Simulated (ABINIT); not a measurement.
# Quasiparticle gap of BaO (Fm-3m) in ABINIT, part 3 of 3

How does a plane-wave GW calculation on BaO (Fm-3m) run from the first input to the gap?

ABINIT 10.8.3; PBE and many-body steps on it, plane waves. Known limits of the many-body steps: not at the basis limit; screening head approximate; coarse k mesh.

So far. Step 4 (Empty states on the mesh, 4×4×4 mesh, 192 bands): On this mesh the gap is 1.888 eV. Step 5 (Screening, 4×4×4 mesh, 176 bands, screening to 149.7 eV): Local fields lower ε∞ by 9 %. On a Γ-centred mesh this coarse the value itself is usually too large, while a short band sum pulls it down.

The database entry behind the starting cell differs from later determinations by our own check (about 0.7 % short), so it need not match the best structure at ambient conditions.

## 6. Self-energy, 4×4×4 mesh, 176 bands, screening to 149.7 eV

The self-energy is evaluated for the states that the input lists, and the levels follow from it, in one-shot runs by the linearised quasiparticle equation.

This step: G0W0 on PBE with spin-orbit coupling, plane waves, norm-conserving pseudopotentials.

The input, run.abi:

```
acell 3*1.0 Angstrom
rprim 
  -0.000000000000 2.750000000000 2.750000000000
  2.750000000000 -0.000000000000 2.750000000000
  2.750000000000 2.750000000000 -0.000000000000
ntypat 2
znucl 56 8
natom 2
typat 1 2
xred 
  0.000000000000 0.000000000000 0.000000000000
  0.500000000000 0.500000000000 0.500000000000
pp_dirpath "pseudos"
pseudos "Ba.upf, O.upf"
ecut 36
nspinor 2
ngkpt 4 4 4
nshiftk 1
shiftk 0 0 0
kptopt 1
chksymbreak 0
istwfk *1
occopt 1
irdwfk 1
optdriver 4
nband 176
gwcalctyp 0
ecutsigx 36
symsigma 0
nkptgw 2
kptgw 
  0.5000000000 0.5000000000 0.0000000000
  0.0000000000 0.0000000000 0.0000000000
bdgw 
  13 20
  13 22
ecuteps 5.5
irdscr 1
ppmodel 1
indata_prefix "in"
outdata_prefix "out"
tmpdata_prefix "tmp"
```

Started as:

```
OMP_NUM_THREADS=1 mpirun -n 4 abinit run.abi > log
```

Numbers of over 12 decimals in the logs are rounded to 6 here.

The log of the run:

```text
.Version 10.8.3 of ABINIT. v10.8.2 released Aug 2026.

 Symmetries : space group Fm -3 m (#225); Bravais cF (face-center cubic)
[... echo of the input left out ...]
== DATASET  1 ==================================================================
-   mpi_nproc: 4, omp_nthreads: 1 (-1 if OMP is not activated)

--- !DatasetInfo
iteration_state: {dtset: 1, }
dimensions: {natom: 2, nkpt: 8, mband: 176, nsppol: 1, nspinor: 2, nspden: 1, mpw: 2914, }
cutoff_energies: {ecut:  36.0, pawecutdg:  -1.0, }
electrons: {nelect:   1.60000000E+01, charge:   0.00000000E+00, occopt:   1.00000000E+00, tsmear:   1.00000000E-02, }

 SIGMA: Calculation of the GW corrections

 Based on a program developped by R.W. Godby, V. Olevano, G. Onida, and L. Reining.
 Incorporated in ABINIT by V. Olevano, G.-M. Rignanese, and M. Torrent.
.Using double precision arithmetic ; gwpc =  8

[... cell and pseudopotentials left out ...]
--------------------------------------------------------------------------------

 ==== K-mesh for the wavefunctions ====
 Number of points in the irreducible wedge :     8
[... list of points left out ...]
 Together with 48 symmetry operations and time-reversal symmetry
 yields    64 points in the full Brillouin Zone.

 ==== Q-mesh for screening function ====
 Number of points in the irreducible wedge :     8
[... list of points left out ...]
 Together with 48 symmetry operations and time-reversal symmetry
 yields    64 points in the full Brillouin Zone.

 vcoul_init : cutoff-mode = AUXILIARY_FUNCTION
 q-points for optical limit:   1
     1)      0.000010    0.000020    0.000030
 setmesh: FFT mesh size selected  =    40x   40x   40
          total number of points  =        64000

 Number of electrons calculated from density =   16.0000; Expected =   16.0000
 average of density, n =  0.057003
 r_s =    1.6119
 omega_plasma =   23.0305 [eV]

 === KS Band Gaps ===
  >>>> For spin  1
   Minimum direct gap =   1.8880 [eV], located at k-point      :   0.5000  0.5000  0.0000
   Fundamental gap    =   1.8880 [eV], Top of valence bands at :   0.5000  0.5000  0.0000
                                       Bottom of conduction at :   0.5000  0.5000  0.0000
 SIGMA fundamental parameters:
 PLASMON POLE MODEL  1
 number of plane-waves for SigmaX                 2891
 number of plane-waves for SigmaC and W            169
 number of plane-waves for wavefunctions          2891
 number of bands                                   176
 number of independent spin polarizations            1
 number of spinorial components                      2
 number of k-points in IBZ                           8
 number of q-points in IBZ                           8
 number of symmetry operations                      48
 number of k-points in BZ                           64
 number of q-points in BZ                           64
 number of frequencies for dSigma/dE                 9
 frequency step for dSigma/dE [eV]                0.25
 number of omega for Sigma on real axis              0
 max omega for Sigma on real axis  [eV]           0.00
 zcut for avoiding poles [eV]                     0.10

 EPSILON^-1 parameters (SCR file):
 dimension of the eps^-1 matrix on file            169
 dimension of the eps^-1 matrix used               169
 number of plane-waves for wavefunctions          2891
 number of bands                                   176
 number of q-points in IBZ                           8
 number of frequencies                               2
 number of real frequencies                          1
 number of imag frequencies                          1

 matrix elements of self-energy operator (all in [eV])

 Perturbative Calculation

--- !SelfEnergy_ee
iteration_state: {dtset: 1, }
kpoint     : [   0.500,    0.500,    0.000, ]
spin       : 1
KS_gap     :    1.888
QP_gap     :    2.717
Delta_QP_KS:    0.829
data: !SigmaeeData |
     Band     E0 <VxcDFT>   SigX SigC(E0)      Z dSigC/dE  Sig(E)    E-E0       E
       13   5.648 -18.678 -23.548   4.320   0.766  -0.305 -19.100  -0.422   5.226
       14   5.648 -18.678 -23.548   4.320   0.766  -0.305 -19.100  -0.422   5.226
       15   5.827 -18.723 -23.470   4.203   0.770  -0.299 -19.142  -0.419   5.408
       16   5.827 -18.723 -23.470   4.203   0.770  -0.299 -19.142  -0.419   5.408
       17   7.715  -8.669  -4.497  -3.686   0.844  -0.185  -8.259   0.411   8.125
       18   7.715  -8.669  -4.497  -3.686   0.844  -0.185  -8.259   0.411   8.125
       19  11.865 -11.621  -6.687  -3.931   0.832  -0.201 -10.786   0.835  12.699
       20  11.865 -11.621  -6.687  -3.931   0.832  -0.201 -10.786   0.835  12.699

--- !SelfEnergy_ee
iteration_state: {dtset: 1, }
kpoint     : [   0.000,    0.000,    0.000, ]
spin       : 1
KS_gap     :    4.064
QP_gap     :    4.916
Delta_QP_KS:    0.852
data: !SigmaeeData |
     Band     E0 <VxcDFT>   SigX SigC(E0)      Z dSigC/dE  Sig(E)    E-E0       E
       13   5.375 -18.453 -23.503   4.457   0.763  -0.310 -18.906  -0.453   4.923
       14   5.375 -18.453 -23.503   4.457   0.763  -0.310 -18.906  -0.453   4.923
[...]
18   9.440  -9.185  -4.941  -3.770   0.840  -0.191  -8.787   0.398   9.838
       19  10.448  -9.842  -4.966  -4.018   0.838  -0.193  -9.123   0.719  11.167
       20  10.448  -9.842  -4.966  -4.018   0.838  -0.193  -9.123   0.719  11.167
       21  10.448  -9.842  -4.968  -4.017   0.838  -0.193  -9.123   0.718  11.167
       22  10.448  -9.842  -4.968  -4.017   0.838  -0.193  -9.123   0.718  11.167

== END DATASET(S) ==============================================================
================================================================================

 -outvars: echo values of variables after computation  --------
           etotal      0.0000000000E+00
            nband         176
             nkpt           8
          spgroup         225
 [... the other variables as echoed above ...]

 Calculation completed.
```

Wall time 2.4 min (4 MPI ranks of Arm Neoverse V2, shared host); peak memory 1.4 GiB; 9.6 min of CPU time.

Numbers from this step:

* G0W0 gap on the points computed: 2.717 eV
* starting gap on the mesh: 1.888 eV
* k of the valence top: 0.5, 0.5, 0
* k of the conduction bottom: 0.5, 0.5, 0
* Z at the valence top: 0.77
* Z at the conduction bottom: 0.844
* least direct G0W0 gap on the computed points: 2.717 eV

The gap on the mesh goes from 1.89 eV to 2.72 eV, a correction of +0.83 eV.

Limits: finite bands, cutoff and mesh; screening head approximate; coarse k mesh. v1 is the top filled band, c1 the lowest empty one. Levels before and after the correction, in eV, zero at the valence-band top of each column:

|  | conduction bottom | valence top |
| --- | --- | --- |
| Kohn-Sham | 1.89 | 0.00 |
| G0W0 | 2.72 | 0.00 |

|  | level | energy (eV) |
| --- | --- | --- |
| Kohn-Sham | (0.5 0.5 0) v4-v3 | -0.179 |
| Kohn-Sham | (0.5 0.5 0) v2-v1 | 0.000 |
| Kohn-Sham | (0.5 0.5 0) c1-c2 | 1.888 |
| Kohn-Sham | (0.5 0.5 0) c3-c4 | 6.038 |
| G0W0 | (0.5 0.5 0) v4-v3 | -0.182 |
| G0W0 | (0.5 0.5 0) v2-v1 | 0.000 |
| G0W0 | (0.5 0.5 0) c1-c2 | 2.717 |
| G0W0 | (0.5 0.5 0) c3-c4 | 7.291 |

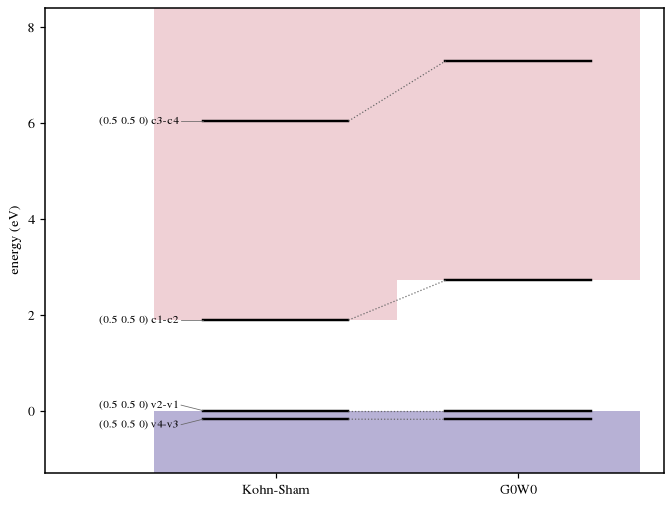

Levels before and after the correction. Shaded: valence and conduction bands.

## 7. Where the time went

Times are wall times on 4 MPI ranks of Arm Neoverse V2, shared host, good to a factor of about two.

| step | time | share | memory (GiB) |
| --- | --- | --- | --- |
| ground state | 29 s | 8 % | 0.32 |
| bands along the symmetry lines | 21 s | 6 % | 0.33 |
| empty states on the mesh | 86 s | 24 % | 0.45 |
| screening | 83 s | 23 % | 1.6 |
| self-energy | 2.4 min | 40 % | 1.4 |

## 8. Outcome

- PBE gap: 1.89 eV, direct
- G0W0 gap on the mesh: 2.72 eV
- GW settings: 4×4×4 mesh, 176 bands, screening to 149.7 eV, Godby-Needs plasmon pole
- known limits: not at the basis limit; screening head approximate; coarse k mesh

G0W0 moves the gap on the mesh from 1.89 eV to 2.72 eV (+0.83 eV), with Z of 0.77 and 0.84 at the edges. Local fields lower the RPA ε∞ on this mesh from 5.08 to 4.60; a Γ-centred mesh this coarse tends to raise both, most where the direct gap is narrow, while a short band sum lowers them. Only 2 of the mesh's irreducible points were corrected, so a valley elsewhere could overtake. The dearest step here is «self-energy». Bands and cutoff are finite, so the gap is not at the basis limit. The miss can reach some tenths of an eV and take either sign; the mesh is an error of its own. In the G0W0 run levels were corrected at 2 k points alone, so a gap called «on the mesh» is the least over those, and an edge elsewhere would be missed. The 4×4×4 mesh is coarse for this cell, which bears on the long-range parts of exchange and screening. The long-wavelength limit of the screening leaves out the non-local commutator, which shifts ε∞.

[Paths, hosts, dates, memory and timing lines, banners, echoed tables and standing remarks are left out of the program output.]

[Logs are printed without paths, hosts, clocks, repeated set-up lines and the standing remarks that a program may print on its own settings, such as how far it seeks lower states.]

[Runs of the session that timed out or met a known fault of the program may be left out.]

[Hosts, paths, dates, database ids (printed as entryN), source tags and the programs' standing remarks are cut or masked in the printed files.]

[G0W0 gaps are taken among the corrected bands and points alone; a level outside them can change the order at an edge.]

[Where the unnamed code stands beside ABINIT at settings called matched, ABINIT's density can come from a denser mesh and the files from another edition; pairs whose starting gaps differed by over 0.03 eV were left out, so agreement reads better than it is.]
